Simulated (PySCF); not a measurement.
# Th⁷⁸⁺, Pa⁷⁹⁺, U⁸⁰⁺: ionisation energies with spin-orbit coupling

Wanted: the ionisation energy of these ions, up a ladder of methods.

Method: two-component X2C-1e, generalised determinants. Code: PySCF 2.14.0.

## 1. What is computed

```
Elements                                  : thorium (Z = 90), protactinium (Z = 91), uranium (Z = 92)
Basis                                     : one for each species, given in its step
Hamiltonian                               : two-component X2C-1e, Gaussian nucleus, no Breit or QED terms; spin-orbit coupling, run by run: off; screened by Boettger's factors
Core shells frozen in the correlated runs : 1s2 (for Th⁷⁸⁺)
State 1                                   : Th⁷⁸⁺: [Ne] 3s2
State 2                                   : Pa⁷⁹⁺: [Ne] 3s2
State 3                                   : U⁸⁰⁺: [Ne] 3s2
Needed too, but not shown                 : Th⁷⁹⁺ [Ne] 3s1 (2S), Pa⁸⁰⁺ [Ne] 3s1 (2S), U⁸¹⁺ [Ne] 3s1 (2S)
Methods                                   : GHF, GMP2
```

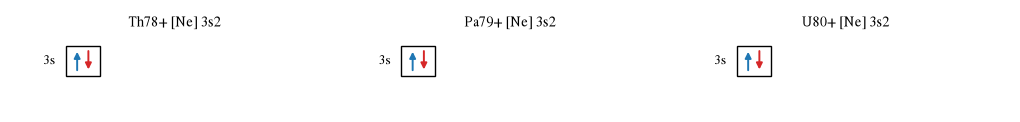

Occupation of the outer shells (arrows by Hund's rule).

All steps ran in one process of a driver on top of PySCF, which takes the settings above as its task.

The integrals over 107 functions and the set-up took 0.3 s of CPU time.

## 2. Th⁷⁸⁺: the ladder of methods

Basis: an even-tempered Gaussian basis (17 s from 31 bohr⁻², ratio 2.4; 14 p from 41 bohr⁻², ratio 2.4; 4 d from 130 bohr⁻², ratio 2.6; 4 f from 200 bohr⁻², ratio 2.6).

**GHF (spin-free)**

Output:

```text
cycle= 1 E= -18031.6333583060  delta_E= -1.8e+04  |FDS-SDF|= 0.0597
cycle= 2 E= -18031.6334602949  delta_E= -0.000102  |FDS-SDF|= 0.00226
cycle= 3 E= -18031.6334603756  delta_E= -8.07e-08  |FDS-SDF|= 1.83e-05
cycle= 4 E= -18031.6334603756  delta_E= -2.55e-11  |FDS-SDF|= 2.28e-07
```

CPU time 1.9 s on a shared host, the integrals not counted.

Occupied spinors (without spin-orbit coupling the j labels only name the start):

| spinor shell | electrons | mean energy (eV) | weight of the nominal j | rms radius (bohr) |
| --- | --- | --- | --- | --- |
| 1s1/2 | 2 | -118014.7 | 1.000 | 0.0158 |
| 2s1/2 | 2 | -27887.0 | 1.000 | 0.0630 |
| 2p3/2 | 4 | -24588.7 | 0.833 | 0.0591 |
| 2p1/2 | 2 | -24588.7 | 0.667 | 0.0591 |
| 3s1/2 | 2 | -11356.5 | 1.000 | 0.152 |

M_J = 0, ⟨J²⟩ = 0.000, ⟨L²⟩ = 0.000, ⟨S²⟩ = 0.000.

**GMP2 (spin-free)**

This step left no log, only its results.

It used 0.94 s of CPU time after the integrals (shared host).

With 10 electrons correlated and 44 very high virtual spinors dropped, the MP2 correlation energy is -0.49443 hartree. Largest pairs: 2p1/2-2p3/2 -0.1078, 2p3/2-2p3/2 -0.1064, 3s1/2-3s1/2 -0.0823, 2p3/2-3s1/2 -0.0503, 2p3/2-2s1/2 -0.0483.

**GHF (screened spin-orbit)**

Output:

```text
cycle= 1 E= -18087.6944734715  delta_E= -1.81e+04  |FDS-SDF|= 1.08
cycle= 2 E= -18087.7108016075  delta_E= -0.0163  |FDS-SDF|= 0.0197
cycle= 3 E= -18087.7108090025  delta_E= -7.4e-06  |FDS-SDF|= 0.000126
cycle= 4 E= -18087.7108090029  delta_E= -3.6e-10  |FDS-SDF|= 2.41e-06
```

CPU time 1.9 s on a shared host, the integrals not counted.

Occupied spinors:

| spinor shell | electrons | mean energy (eV) | weight of the nominal j | rms radius (bohr) |
| --- | --- | --- | --- | --- |
| 1s1/2 | 2 | -117964.2 | 1.000 | 0.0158 |
| 2s1/2 | 2 | -27874.4 | 1.000 | 0.0630 |
| 2p1/2 | 2 | -27187.3 | 1.000 | 0.0528 |
| 2p3/2 | 4 | -23657.8 | 1.000 | 0.0616 |
| 3s1/2 | 2 | -11354.2 | 1.000 | 0.152 |

M_J = 0, ⟨J²⟩ = 0.000, ⟨L²⟩ = 0.086, ⟨S²⟩ = 0.086.

**GMP2 (screened spin-orbit)**

This step left no log, only its results.

It used 0.3 s of CPU time after the integrals (shared host).

With 10 electrons correlated and 44 very high virtual spinors dropped, the MP2 correlation energy is -0.52862 hartree. Largest pairs: 3s1/2-3s1/2 -0.1153, 2p1/2-2p3/2 -0.1100, 2p3/2-2p3/2 -0.1026, 2p3/2-3s1/2 -0.0536, 2p3/2-2s1/2 -0.0472.

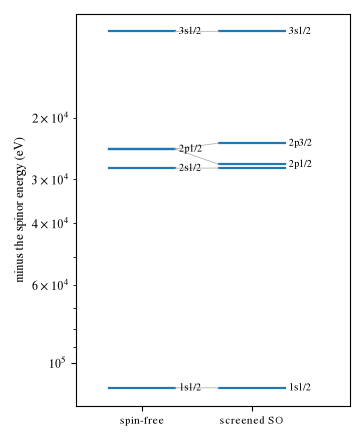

The highest 5 spinor levels of Th⁷⁸⁺ on a logarithmic scale, without and with spin-orbit coupling.

## 3. Pa⁷⁹⁺

Basis: an uncontracted even-tempered set (17 s from 32 bohr⁻², ratio 2.4; 15 p from 42 bohr⁻², ratio 2.4; 4 d from 130 bohr⁻², ratio 2.6; 4 f from 200 bohr⁻², ratio 2.6).

**GHF (spin-free)**

Output:

```text
cycle= 1 E= -18500.5479176034  delta_E= -1.85e+04  |FDS-SDF|= 0.0624
cycle= 2 E= -18500.5480293929  delta_E= -0.000112  |FDS-SDF|= 0.00235
cycle= 3 E= -18500.5480294804  delta_E= -8.75e-08  |FDS-SDF|= 1.91e-05
cycle= 4 E= -18500.5480294804  delta_E= -2.18e-11  |FDS-SDF|= 2.33e-07
```

It used 2.1 s of CPU time after the integrals (shared host).

Occupied spinors (without spin-orbit coupling the j labels only name the start):

| spinor shell | electrons | mean energy (eV) | weight of the nominal j | rms radius (bohr) |
| --- | --- | --- | --- | --- |
| 1s1/2 | 2 | -121153.1 | 1.000 | 0.0155 |
| 2s1/2 | 2 | -28685.2 | 1.000 | 0.0619 |
| 2p1/2 | 2 | -25221.7 | 0.724 | 0.0583 |
| 2p3/2 | 4 | -25221.7 | 0.862 | 0.0583 |
| 3s1/2 | 2 | -11676.9 | 1.000 | 0.149 |

M_J = 0, ⟨J²⟩ = 0.000, ⟨L²⟩ = 0.000, ⟨S²⟩ = 0.000.

**GMP2 (spin-free)**

No log was kept for this step.

CPU time 0.99 s on a shared host, the integrals not counted.

With 10 electrons correlated and 50 very high virtual spinors dropped, the MP2 correlation energy is -0.49596 hartree. Largest pairs: 2p1/2-2p3/2 -0.1318, 2p3/2-2p3/2 -0.0949, 3s1/2-3s1/2 -0.0818, 2p3/2-3s1/2 -0.0508, 2p3/2-2s1/2 -0.0486.

**GHF (screened spin-orbit)**

Output:

```text
cycle= 1 E= -18561.1277047271  delta_E= -1.86e+04  |FDS-SDF|= 1.12
cycle= 2 E= -18561.1450822059  delta_E= -0.0174  |FDS-SDF|= 0.0201
cycle= 3 E= -18561.1450899185  delta_E= -7.71e-06  |FDS-SDF|= 0.000132
cycle= 4 E= -18561.1450899189  delta_E= -3.93e-10  |FDS-SDF|= 2.45e-06
```

CPU time 2.1 s on a shared host, the integrals not counted.

Occupied spinors:

| spinor shell | electrons | mean energy (eV) | weight of the nominal j | rms radius (bohr) |
| --- | --- | --- | --- | --- |
| 1s1/2 | 2 | -121098.9 | 1.000 | 0.0155 |
| 2s1/2 | 2 | -28671.6 | 1.000 | 0.0620 |
| 2p1/2 | 2 | -27971.5 | 1.000 | 0.0519 |
| 2p3/2 | 4 | -24245.0 | 1.000 | 0.0609 |
| 3s1/2 | 2 | -11674.5 | 1.000 | 0.149 |

M_J = 0, ⟨J²⟩ = 0.000, ⟨L²⟩ = 0.091, ⟨S²⟩ = 0.091.

**GMP2 (screened spin-orbit)**

The driver printed no log here.

It used 0.29 s of CPU time after the integrals (shared host).

With 10 electrons correlated and 50 very high virtual spinors dropped, the MP2 correlation energy is -0.53139 hartree. Largest pairs: 3s1/2-3s1/2 -0.1159, 2p1/2-2p3/2 -0.1103, 2p3/2-2p3/2 -0.1028, 2p3/2-3s1/2 -0.0541, 2p3/2-2s1/2 -0.0474.

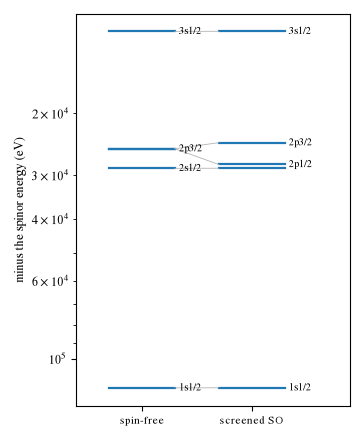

The highest 5 spinor levels of Pa⁷⁹⁺ on a logarithmic scale, without and with spin-orbit coupling.

## 4. U⁸⁰⁺, method by method

Basis: an even-tempered Gaussian basis (17 s from 33 bohr⁻², ratio 2.4; 15 p from 43 bohr⁻², ratio 2.4; 4 d from 140 bohr⁻², ratio 2.6; 4 f from 210 bohr⁻², ratio 2.6).

**GHF (spin-free)**

Output:

```text
cycle= 1 E= -18977.7508752885  delta_E= -1.9e+04  |FDS-SDF|= 0.0661
cycle= 2 E= -18977.7509977784  delta_E= -0.000122  |FDS-SDF|= 0.00248
cycle= 3 E= -18977.7509978732  delta_E= -9.48e-08  |FDS-SDF|= 2.01e-05
cycle= 4 E= -18977.7509978732  delta_E= -1.46e-11  |FDS-SDF|= 2.42e-07
```

It used 2.1 s of CPU time after the integrals (shared host).

Occupied spinors (without spin-orbit coupling the j labels only name the start):

| spinor shell | electrons | mean energy (eV) | weight of the nominal j | rms radius (bohr) |
| --- | --- | --- | --- | --- |
| 1s1/2 | 2 | -124350.3 | 1.000 | 0.0153 |
| 2s1/2 | 2 | -29500.3 | 1.000 | 0.0609 |
| 2p3/2 | 4 | -25864.0 | 0.803 | 0.0575 |
| 2p1/2 | 2 | -25864.0 | 0.606 | 0.0575 |
| 3s1/2 | 2 | -12003.6 | 1.000 | 0.147 |

M_J = 0, ⟨J²⟩ = 0.000, ⟨L²⟩ = 0.000, ⟨S²⟩ = 0.000.

**GMP2 (spin-free)**

This step left no log, only its results.

It used 1 s of CPU time after the integrals (shared host).

With 10 electrons correlated and 50 very high virtual spinors dropped, the MP2 correlation energy is -0.49642 hartree. Largest pairs: 2p1/2-2p3/2 -0.1374, 2p3/2-2p3/2 -0.0927, 3s1/2-3s1/2 -0.0801, 2p3/2-3s1/2 -0.0512, 2p3/2-2s1/2 -0.0489.

**GHF (screened spin-orbit)**

Output:

```text
cycle= 1 E= -19043.1292252507  delta_E= -1.9e+04  |FDS-SDF|= 1.17
cycle= 2 E= -19043.1477060852  delta_E= -0.0185  |FDS-SDF|= 0.0209
cycle= 3 E= -19043.1477141258  delta_E= -8.04e-06  |FDS-SDF|= 0.00014
cycle= 4 E= -19043.1477141262  delta_E= -4.15e-10  |FDS-SDF|= 2.51e-06
```

It used 2.1 s of CPU time after the integrals (shared host).

Occupied spinors:

| spinor shell | electrons | mean energy (eV) | weight of the nominal j | rms radius (bohr) |
| --- | --- | --- | --- | --- |
| 1s1/2 | 2 | -124292.1 | 1.000 | 0.0153 |
| 2s1/2 | 2 | -29485.7 | 1.000 | 0.0610 |
| 2p1/2 | 2 | -28772.3 | 1.000 | 0.0510 |
| 2p3/2 | 4 | -24839.8 | 1.000 | 0.0601 |
| 3s1/2 | 2 | -12000.9 | 1.000 | 0.147 |

M_J = 0, ⟨J²⟩ = 0.000, ⟨L²⟩ = 0.096, ⟨S²⟩ = 0.096.

**GMP2 (screened spin-orbit)**

No log was kept for this step.

CPU time 0.3 s on a shared host, the integrals not counted.

With 10 electrons correlated and 50 very high virtual spinors dropped, the MP2 correlation energy is -0.53311 hartree. Largest pairs: 3s1/2-3s1/2 -0.1153, 2p1/2-2p3/2 -0.1107, 2p3/2-2p3/2 -0.1031, 2p3/2-3s1/2 -0.0546, 2p3/2-2s1/2 -0.0477.

## 5. Differences of total energies

Ionisation energy: Th⁷⁸⁺ [Ne] 3s2 → Th⁷⁹⁺ [Ne] 3s1 [3s1/2^1, M_J = 1/2].

| method | value (eV) | less the reference (eV) |
| --- | --- | --- |
| GHF (spin-free) | 11356.2 | +16.2 |
| GMP2 (spin-free) | 11359.3 | +19.3 |
| GHF (screened spin-orbit) | 11353.9 | +13.9 |
| GMP2 (screened spin-orbit) | 11357.9 | +17.9 |

Reference: 11340 ± 120 eV (theoretical estimate listed by NIST; NIST Atomic Spectra Database, ionization energies). For this ion Breit and QED terms and the two-electron picture change, all absent here, are large against electron correlation. The spin-free rows have the spin-orbit operator switched off.

Ionisation energy: Pa⁷⁹⁺ [Ne] 3s2 → Pa⁸⁰⁺ [Ne] 3s1 [3s1/2^1, M_J = 1/2].

| method | value (eV) | less the reference (eV) |
| --- | --- | --- |
| GHF (spin-free) | 11676.6 | +16.6 |
| GMP2 (spin-free) | 11679.7 | +19.7 |
| GHF (screened spin-orbit) | 11674.2 | +14.2 |
| GMP2 (screened spin-orbit) | 11678.2 | +18.2 |

Reference: 11660 ± 140 eV (theoretical estimate listed by NIST; NIST Atomic Spectra Database, ionization energies). For this ion Breit and QED terms and the two-electron picture change, all absent here, are large against electron correlation. The spin-free rows have the spin-orbit operator switched off.

Ionisation energy: U⁸⁰⁺ [Ne] 3s2 → U⁸¹⁺ [Ne] 3s1 [3s1/2^1, M_J = 1/2].

| method | value (eV) | less the reference (eV) |
| --- | --- | --- |
| GHF (spin-free) | 12003.2 | +13.2 |
| GMP2 (spin-free) | 12006.3 | +16.3 |
| GHF (screened spin-orbit) | 12000.6 | +10.6 |
| GMP2 (screened spin-orbit) | 12004.6 | +14.6 |

Reference: 11990 ± 150 eV (theoretical estimate listed by NIST; NIST Atomic Spectra Database, ionization energies). For this ion Breit and QED terms and the two-electron picture change, all absent here, are large against electron correlation. The spin-free rows have the spin-orbit operator switched off.

The differences also use runs on Th⁷⁹⁺ [Ne] 3s1 (2S), Pa⁸⁰⁺ [Ne] 3s1 (2S), U⁸¹⁺ [Ne] 3s1 (2S), which are not shown here.

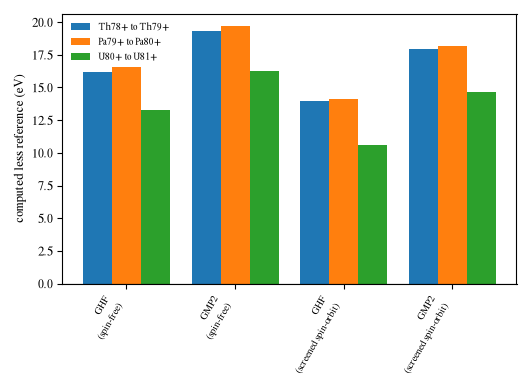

Computed less reference values by method, where the reference is not like for like or is itself uncertain.

## 6. Results

| quantity | value |
| --- | --- |
| ionisation energy, Th⁷⁸⁺ | GHF (spin-free) 11356.2, GMP2 (screened spin-orbit) 11357.9 eV; reference 11340 ± 120 |
| ionisation energy, Pa⁷⁹⁺ | GHF (spin-free) 11676.6, GMP2 (screened spin-orbit) 11678.2 eV; reference 11660 ± 140 |
| ionisation energy, U⁸⁰⁺ | GHF (spin-free) 12003.2, GMP2 (screened spin-orbit) 12004.6 eV; reference 11990 ± 150 |

**Reading.** For the first difference the methods span 5.355 eV, from GHF (screened spin-orbit) (11353.9) to GMP2 (spin-free) (11359.3). The reference is uncertain or not like for like (spin-orbit coupling or other relativistic terms), so no ranking of close methods is drawn. Spin-orbit coupling moves the first difference by -1.362 eV at GMP2. All values hold for this basis alone; no basis-set limit was taken.
